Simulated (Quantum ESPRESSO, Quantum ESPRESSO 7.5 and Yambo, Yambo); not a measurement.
**Mg2Ge (Fm-3m): G0W0 with Yambo, start to end**

How does a plane-wave GW calculation on Mg2Ge (Fm-3m) run from the first input to the gap?

Program: Quantum ESPRESSO 7.5 and Yambo 5.3.0. Level of theory: PBE and many-body steps on it, plane waves. Results are calculated unless marked as measured.

The database entry behind the starting cell differs from later determinations by our own check (0.1 to 0.3 % short, probably kX units), so it need not match the best structure at ambient conditions.

## 1. The structure

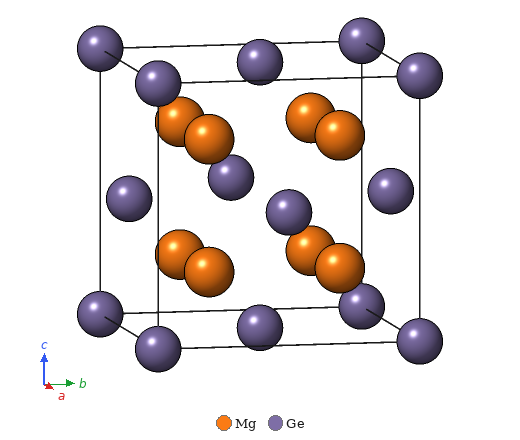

The starting structure, seen slightly off an axis (magnesium orange, germanium purple). This picture shows the conventional cell, with its axes. Some periodic images of atoms are drawn too.

Structure file:

```cif
data_structure
_symmetry_space_group_name_H-M 'P 1'
_symmetry_Int_Tables_number 1
_cell_length_a 4.5099
_cell_length_b 4.5099
_cell_length_c 4.5099
_cell_angle_alpha 60.000
_cell_angle_beta 60.000
_cell_angle_gamma 60.000
_cell_volume 64.86
loop_
_atom_site_label
_atom_site_type_symbol
_atom_site_fract_x
_atom_site_fract_y
_atom_site_fract_z
_atom_site_occupancy
Mg1 Mg 0.25000 0.25000 0.25000 1
Mg2 Mg 0.75000 0.75000 0.75000 1
Ge3 Ge 0.00000 0.00000 0.00000 1
```

The cell and positions come from the Crystallography Open Database and are kept as given unless a step says otherwise.

## 2. Ground state

This step: Quantum ESPRESSO 7.5; DFT, PBE, plane waves, norm-conserving pseudopotentials.

The ground-state density comes first.

File pw.in:

```
&control
  calculation = 'scf'
  prefix = 'x'
  outdir = 'o'
  pseudo_dir = 'pseudo'
/
&system
  ibrav = 0
  nat = 3
  ntyp = 2
  ecutwfc = 76.0
  nbnd = 22
  force_symmorphic = .true.
/
&electrons
  conv_thr = 1e-10
  electron_maxstep = 80
  mixing_beta = 0.5
/
ATOMIC_SPECIES
  Mg 24.305 Mg.upf
  Ge 72.63 Ge.upf
CELL_PARAMETERS angstrom
  0.0000000000 3.1890000000 3.1890000000
  3.1890000000 0.0000000000 3.1890000000
  3.1890000000 3.1890000000 -0.0000000000
ATOMIC_POSITIONS crystal
  Mg 0.2500000000 0.2500000000 0.2500000000
  Mg 0.7500000000 0.7500000000 0.7500000000
  Ge 0.0000000000 0.0000000000 0.0000000000
K_POINTS automatic
  6 6 6 0 0 0
```

Run with:

```bash
$ OMP_NUM_THREADS=1 mpirun -n 4 pw.x -nk 4 -in pw.in > pw.out
```

The program printed:

```text
Program PWSCF v.7.5 starts

     This program is part of the open-source Quantum ESPRESSO suite
     for quantum simulation of materials; please cite
         "P. Giannozzi et al., J. Phys.:Condens. Matter 21 395502 (2009);
         "P. Giannozzi et al., J. Phys.:Condens. Matter 29 465901 (2017);
         "P. Giannozzi et al., J. Chem. Phys. 152 154105 (2020);
     in publications or presentations arising from this work. More details at
     Message from routine setup:
     using ibrav=0 with symmetry is DISCOURAGED, use correct ibrav instead

     G-vector sticks info

     bravais-lattice index     =            0
     lattice parameter (alat)  =       8.5225  a.u.
     unit-cell volume          =     437.7137 (a.u.)^3
     number of atoms/cell      =            3
     number of atomic types    =            2
     number of electrons       =        34.00
     number of Kohn-Sham states=           22
     kinetic-energy cutoff     =      76.0000  Ry
     charge density cutoff     =     304.0000  Ry
     scf convergence threshold =      1.0E-10
     mixing beta               =       0.5000
     number of iterations used =            8  plain     mixing
     Exchange-correlation= PBE
                           (   1   4   3   4   0   0   0)

     celldm(1)=   8.522527  celldm(2)=   0.000000  celldm(3)=   0.000000
     celldm(4)=   0.000000  celldm(5)=   0.000000  celldm(6)=   0.000000

     crystal axes: (cart. coord. in units of alat)
               a(1) = (   0.000000   0.707107   0.707107 )
               a(2) = (   0.707107   0.000000   0.707107 )
               a(3) = (   0.707107   0.707107  -0.000000 )

     reciprocal axes: (cart. coord. in units 2 pi/alat)
               b(1) = ( -0.707107  0.707107  0.707107 )
               b(2) = (  0.707107 -0.707107  0.707107 )
               b(3) = (  0.707107  0.707107 -0.707107 )
     Pseudo is Norm-conserving, Zval = 10.0
     Generated using ONCVPSP code by D. R. Hamann
     Using radial grid of 1510 points,  4 beta functions with:
     Pseudo is Norm-conserving + core correction, Zval = 14.0
     Generated using ONCVPSP code by D. R. Hamann
     Using radial grid of 1560 points,  6 beta functions with:
     Mg               10.00    24.30500     Mg( 1.00)
     Ge               14.00    72.63000     Ge( 1.00)

     48 Sym. Ops., with inversion, found

   Cartesian axes

     site n.     atom                  positions (alat units)
         1        Mg     tau(   1) = (   0.3535534   0.3535534   0.3535534  )
         2        Mg     tau(   2) = (   1.0606602   1.0606602   1.0606602  )
         3        Ge     tau(   3) = (   0.0000000   0.0000000   0.0000000  )

     number of k points=    16
                       cart. coord. in units 2pi/alat
        k(    1) = (   0.0000000   0.0000000   0.0000000), wk =   0.0092593
        k(    2) = (   0.1178511   0.1178511  -0.1178511), wk =   0.0740741
        k(    3) = (   0.2357023   0.2357023  -0.2357023), wk =   0.0740741
        k(    4) = (  -0.3535534  -0.3535534   0.3535534), wk =   0.0370370
        k(    5) = (   0.2357023   0.0000000  -0.0000000), wk =   0.0555556
        k(    6) = (   0.3535534   0.1178511  -0.1178511), wk =   0.2222222
        k(    7) = (  -0.2357023  -0.4714045   0.4714045), wk =   0.2222222
        k(    8) = (  -0.1178511  -0.3535534   0.3535534), wk =   0.2222222
        k(    9) = (   0.0000000  -0.2357023   0.2357023), wk =   0.1111111
        k(   10) = (   0.4714045   0.0000000  -0.0000000), wk =   0.0555556
     [... 4 further rows ...]
        k(   15) = (  -0.1178511  -0.3535534   0.5892557), wk =   0.2222222
        k(   16) = (  -0.7071068   0.2357023   0.0000000), wk =   0.1111111

     Dense  grid:    39189 G-vectors     FFT dimensions: (  48,  48,  48)

     Initial potential from superposition of free atoms

     starting charge      33.9976, renormalised to      34.0000
     Starting wfcs are   19 randomized atomic wfcs +    3 random wfcs

     per-process dynamical memory:    31.4 Mb

     Self-consistent Calculation

     iteration #  1     ecut=    76.00 Ry     beta= 0.50

     Threshold (ethr) on eigenvalues was too large:
     Diagonalizing with lowered threshold

     total energy              =    -416.26627846 Ry
     estimated scf accuracy    <       0.11839334 Ry

     iteration #  2     ecut=    76.00 Ry     beta= 0.50

     total energy              =    -416.28402732 Ry
     estimated scf accuracy    <       0.00617483 Ry

     iteration #  3     ecut=    76.00 Ry     beta= 0.50

     total energy              =    -416.28440539 Ry
     estimated scf accuracy    <       0.00110086 Ry

     iteration #  4     ecut=    76.00 Ry     beta= 0.50

     total energy              =    -416.28445909 Ry
     estimated scf accuracy    <       0.00004973 Ry

     iteration #  5     ecut=    76.00 Ry     beta= 0.50

     total energy              =    -416.28446435 Ry
     estimated scf accuracy    <       0.00000283 Ry

     iteration #  6     ecut=    76.00 Ry     beta= 0.50

     total energy              =    -416.28446502 Ry
     estimated scf accuracy    <       0.00000019 Ry

     iteration #  7     ecut=    76.00 Ry     beta= 0.50

     total energy              =    -416.28446504 Ry
     estimated scf accuracy    <          4.6E-09 Ry

     iteration #  8     ecut=    76.00 Ry     beta= 0.50

     total energy              =    -416.28446504 Ry
     estimated scf accuracy    <          1.7E-09 Ry

     iteration #  9     ecut=    76.00 Ry     beta= 0.50

     total energy              =    -416.28446505 Ry
     estimated scf accuracy    <          1.8E-10 Ry

     iteration # 10     ecut=    76.00 Ry     beta= 0.50

     End of self-consistent calculation

          k = 0.0000 0.0000 0.0000 (  4909 PWs)   bands (ev):

   -68.9067 -68.9038 -35.6817 -35.6817 -35.6817 -35.6680 -35.6680 -35.6680
   -16.4560 -16.4560 -16.4560 -16.4361 -16.4361  -2.5149   7.2526   7.2526
     7.2526   8.2943  10.0607  10.0607  10.0607  13.4079

          k = 0.1179 0.1179-0.1179 (  4894 PWs)   bands (ev):

   -68.9065 -68.9040 -35.6808 -35.6808 -35.6807 -35.6689 -35.6689 -35.6688
   -16.4560 -16.4558 -16.4558 -16.4361 -16.4361  -2.2857   5.3283   6.9979
     6.9979   8.8653  10.4707  10.4707  11.0087  12.3836

          k = 0.2357 0.2357-0.2357 (  4879 PWs)   bands (ev):

   -68.9060 -68.9045 -35.6784 -35.6782 -35.6782 -35.6715 -35.6714 -35.6714
   -16.4560 -16.4552 -16.4552 -16.4359 -16.4359  -1.6963   3.3065   6.6463
     6.6463   8.4388  10.2794  10.2794  12.3501  13.2925

          k =-0.3536-0.3536 0.3536 (  4910 PWs)   bands (ev):

     [... further k-points ...]

     highest occupied, lowest unoccupied level (ev):     7.2526    7.3845

!    total energy              =    -416.28446505 Ry
     estimated scf accuracy    <          2.3E-11 Ry

     The total energy is the sum of the following terms:
     one-electron contribution =    -278.25870379 Ry
     hartree contribution      =     143.37487272 Ry
     xc contribution           =     -75.41843769 Ry
     ewald contribution        =    -205.98219628 Ry

     convergence has been achieved in  10 iterations

     XML data file, charge density, pseudopotentials, collected wavefunctions

=------------------------------------------------------------------------------=
   JOB DONE.
=------------------------------------------------------------------------------=
```

Elapsed: 8.4 s, on 4 MPI ranks of Arm Neoverse V1, shared host; peak memory 0.3 GiB.

Numbers from this step:

| Item | Value |
| --- | --- |
| total energy | -5663.8387 eV |
| gap | 0.1319 eV |
| k of the valence top | 0, 0, 0 |
| k of the conduction bottom | 0, -0.5, -0.5 |
| least direct gap | 1.042 eV |

The gap is indirect, with the least direct gap 0.91 eV higher.

## 3. Bands along the symmetry lines

The cheap functional maps the bands first; the places of the edges decide which points the dearer methods must see.

File pw.in:

```
&control
  calculation = 'bands'
  prefix = 'x'
  outdir = 'o'
  pseudo_dir = 'pseudo'
/
&system
  ibrav = 0
  nat = 3
  ntyp = 2
  ecutwfc = 76.0
  nbnd = 23
  force_symmorphic = .true.
/
&electrons
  conv_thr = 1e-9
  electron_maxstep = 80
  diago_full_acc = .true.
  diago_thr_init = 5e-6
/
ATOMIC_SPECIES
  Mg 24.305 Mg.upf
  Ge 72.63 Ge.upf
CELL_PARAMETERS angstrom
  0.0000000000 3.1890000000 3.1890000000
  3.1890000000 0.0000000000 3.1890000000
  3.1890000000 3.1890000000 -0.0000000000
ATOMIC_POSITIONS crystal
  Mg 0.2500000000 0.2500000000 0.2500000000
  Mg 0.7500000000 0.7500000000 0.7500000000
  Ge 0.0000000000 0.0000000000 0.0000000000
K_POINTS crystal
  50
  0.00000000 0.00000000 0.00000000 1
  0.06250000 0.00000000 0.06250000 1
  0.12500000 0.00000000 0.12500000 1
  0.18750000 0.00000000 0.18750000 1
  0.25000000 0.00000000 0.25000000 1
  0.31250000 0.00000000 0.31250000 1
  0.37500000 0.00000000 0.37500000 1
  0.43750000 0.00000000 0.43750000 1
  0.50000000 0.00000000 0.50000000 1
  0.51562500 0.03125000 0.51562500 1
  0.53125000 0.06250000 0.53125000 1
  0.54687500 0.09375000 0.54687500 1
  0.56250000 0.12500000 0.56250000 1
  0.57812500 0.15625000 0.57812500 1
  0.59375000 0.18750000 0.59375000 1
  0.60937500 0.21875000 0.60937500 1
  0.62500000 0.25000000 0.62500000 1
  0.37500000 0.37500000 0.75000000 1
  0.32812500 0.32812500 0.65625000 1
  0.28125000 0.28125000 0.56250000 1
  0.23437500 0.23437500 0.46875000 1
  0.18750000 0.18750000 0.37500000 1
  0.14062500 0.14062500 0.28125000 1
  0.09375000 0.09375000 0.18750000 1
  0.04687500 0.04687500 0.09375000 1
  0.00000000 0.00000000 0.00000000 1
  0.06250000 0.06250000 0.06250000 1
  0.12500000 0.12500000 0.12500000 1
  0.18750000 0.18750000 0.18750000 1
  0.25000000 0.25000000 0.25000000 1
  0.31250000 0.31250000 0.31250000 1
  0.37500000 0.37500000 0.37500000 1
  0.43750000 0.43750000 0.43750000 1
  0.50000000 0.50000000 0.50000000 1
  0.50000000 0.46875000 0.53125000 1
  0.50000000 0.43750000 0.56250000 1
  0.50000000 0.40625000 0.59375000 1
  0.50000000 0.37500000 0.62500000 1
  0.50000000 0.34375000 0.65625000 1
  0.50000000 0.31250000 0.68750000 1
  0.50000000 0.28125000 0.71875000 1
  0.50000000 0.25000000 0.75000000 1
  0.50000000 0.21875000 0.71875000 1
  0.50000000 0.18750000 0.68750000 1
  0.50000000 0.15625000 0.65625000 1
  0.50000000 0.12500000 0.62500000 1
  0.50000000 0.09375000 0.59375000 1
  0.50000000 0.06250000 0.56250000 1
  0.50000000 0.03125000 0.53125000 1
  0.50000000 0.00000000 0.50000000 1
```

The program printed:

```text
[banner, memory and clock lines left out]
Program PWSCF v.7.5 starts

     Atomic positions and unit cell read from directory:
     o/x.save/

     Message from routine setup:
     using ibrav=0 with symmetry is DISCOURAGED, use correct ibrav instead

     G-vector sticks info

     bravais-lattice index     =            0
     lattice parameter (alat)  =       8.5225  a.u.
     unit-cell volume          =     437.7137 (a.u.)^3
     number of atoms/cell      =            3
     number of atomic types    =            2
     number of electrons       =        34.00
     number of Kohn-Sham states=           23
     kinetic-energy cutoff     =      76.0000  Ry
     charge density cutoff     =     304.0000  Ry
     Exchange-correlation= PBE
                           (   1   4   3   4   0   0   0)

     celldm(1)=   8.522527  celldm(2)=   0.000000  celldm(3)=   0.000000
     celldm(4)=   0.000000  celldm(5)=   0.000000  celldm(6)=   0.000000

     crystal axes: (cart. coord. in units of alat)
               a(1) = (   0.000000   0.707107   0.707107 )
               a(2) = (   0.707107   0.000000   0.707107 )
               a(3) = (   0.707107   0.707107  -0.000000 )

     reciprocal axes: (cart. coord. in units 2 pi/alat)
               b(1) = ( -0.707107  0.707107  0.707107 )
               b(2) = (  0.707107 -0.707107  0.707107 )
               b(3) = (  0.707107  0.707107 -0.707107 )
     Pseudo is Norm-conserving, Zval = 10.0
     Generated using ONCVPSP code by D. R. Hamann
     Using radial grid of 1510 points,  4 beta functions with:
     Pseudo is Norm-conserving + core correction, Zval = 14.0
     Generated using ONCVPSP code by D. R. Hamann
     Using radial grid of 1560 points,  6 beta functions with:
     Mg               10.00    24.30500     Mg( 1.00)
     Ge               14.00    72.63000     Ge( 1.00)

     48 Sym. Ops., with inversion, found

   Cartesian axes

     site n.     atom                  positions (alat units)
         1        Mg     tau(   1) = (   0.3535534   0.3535534   0.3535534  )
         2        Mg     tau(   2) = (   1.0606602   1.0606602   1.0606602  )
         3        Ge     tau(   3) = (   0.0000000   0.0000000   0.0000000  )

     number of k points=    50
                       cart. coord. in units 2pi/alat
        k(    1) = (   0.0000000   0.0000000   0.0000000), wk =   0.0400000
        k(    2) = (   0.0000000   0.0883883   0.0000000), wk =   0.0400000
        k(    3) = (   0.0000000   0.1767767   0.0000000), wk =   0.0400000
[...]
[... 38 further rows ...]
        k(   49) = (   0.0441942   0.7071068   0.0000000), wk =   0.0400000
        k(   50) = (   0.0000000   0.7071068   0.0000000), wk =   0.0400000

     Dense  grid:    39189 G-vectors     FFT dimensions: (  48,  48,  48)

     The potential is recalculated from file :
     o/x.save/charge-density

     Starting wfcs are   19 randomized atomic wfcs +    4 random wfcs

     Band Structure Calculation

     End of band structure calculation

          k = 0.0000 0.0000 0.0000 (  4909 PWs)   bands (ev):

   -68.9067 -68.9038 -35.6818 -35.6818 -35.6818 -35.6680 -35.6680 -35.6680
   -16.4559 -16.4559 -16.4559 -16.4360 -16.4360  -2.5149   7.2526   7.2526
     7.2526   8.2943  10.0607  10.0607  10.0607  13.3779  13.4079

          k = 0.0000 0.0884 0.0000 (  4933 PWs)   bands (ev):

   -68.9067 -68.9038 -35.6818 -35.6818 -35.6812 -35.6687 -35.6681 -35.6681
[...]
7.0954   8.8258   9.8886  10.2875  10.2875  12.5798  13.4323

          k = 0.0000 0.1768 0.0000 (  4913 PWs)   bands (ev):

[...]
6.7361   9.4917   9.5893  10.8496  10.8496  11.6206  13.5949

          k = 0.0000 0.2652-0.0000 (  4905 PWs)   bands (ev):

[...]
k =-0.0000 0.4419 0.0000 (  4905 PWs)   bands (ev):

[...]
k = 0.0000 0.5303-0.0000 (  4908 PWs)   bands (ev):

[...]
k =-0.0000 0.6187 0.0000 (  4892 PWs)   bands (ev):

[...]
k = 0.5303 0.5303-0.0000 (  4914 PWs)   bands (ev):

[...]
k = 0.1326 0.7071-0.0000 (  4902 PWs)   bands (ev):

[...]
k = 0.0884 0.7071-0.0000 (  4888 PWs)   bands (ev):

[...]
k = 0.0442 0.7071 0.0000 (  4894 PWs)   bands (ev):

[...]
5.1904   7.4610   7.8793  14.9482  15.1876  15.6753  16.2310

          k = 0.0000 0.7071 0.0000 (  4880 PWs)   bands (ev):

   -68.9057 -68.9048 -35.6851 -35.6835 -35.6835 -35.6662 -35.6662 -35.6652
   -16.4573 -16.4538 -16.4538 -16.4367 -16.4349  -0.8071   2.7031   5.2303
     5.2303   7.3845   7.7921  15.1776  15.1776  16.1801  16.2843

     XML data file, pseudopotentials, collected wavefunctions
```

Run time: 6.3 s. Hardware: 4 MPI ranks; peak memory 0.24 GiB; 25 s of CPU time.

This step gave:

```yaml
gap: 0.1318 eV
k_of_the_valence_top: 0, 0, 0
k_of_the_conduction_bottom: 0.5, 0, 0.5
least_direct_gap: 1.042 eV
```

The gap is 0.132 eV, as in the run before at this level.

Electronic bands along the path, in eV, zero at the top of the highest filled band:

```csv
point,band 14,band 15,band 16,band 17,band 18,band 19,band 20,band 21
Γ,-9.77,0.00,0.00,0.00,1.04,2.81,2.81,2.81
X,-8.06,-4.55,-2.02,-2.02,0.13,0.54,7.92,7.92
U,-8.08,-4.11,-3.53,-1.69,0.70,3.12,6.05,6.10
jump to K,-8.08,-4.11,-3.53,-1.69,0.70,3.12,6.05,6.10
Γ,-9.77,0.00,0.00,0.00,1.04,2.81,2.81,2.81
L,-8.52,-4.87,-0.74,-0.74,1.00,2.75,2.75,4.84
W,-8.03,-3.69,-3.69,-2.72,2.78,3.73,3.78,3.78
X,-8.06,-4.55,-2.02,-2.02,0.13,0.54,7.92,7.92
```

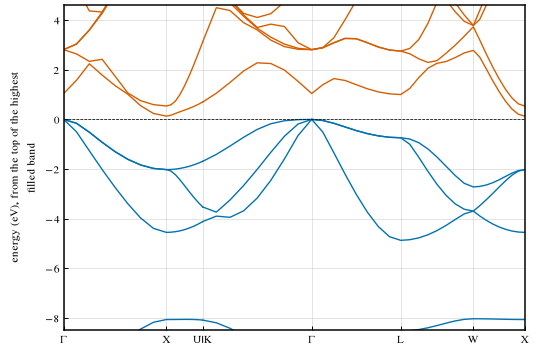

Electronic bands along the path; lines of filled and empty bands in two colours.

(Part 1 of 3 ends here.)

[Paths, hosts, dates, memory and timing lines, banners, echoed tables and standing remarks are left out of the program output.]

[Logs are printed without paths, hosts, clocks, repeated set-up lines and the standing remarks that a program may print on its own settings, such as how far it seeks lower states.]

[Runs of the session that timed out or met a known fault of the program may be left out.]

[Hosts, paths, dates, database ids (printed as entryN), source tags and the programs' standing remarks are cut or masked in the printed files.]
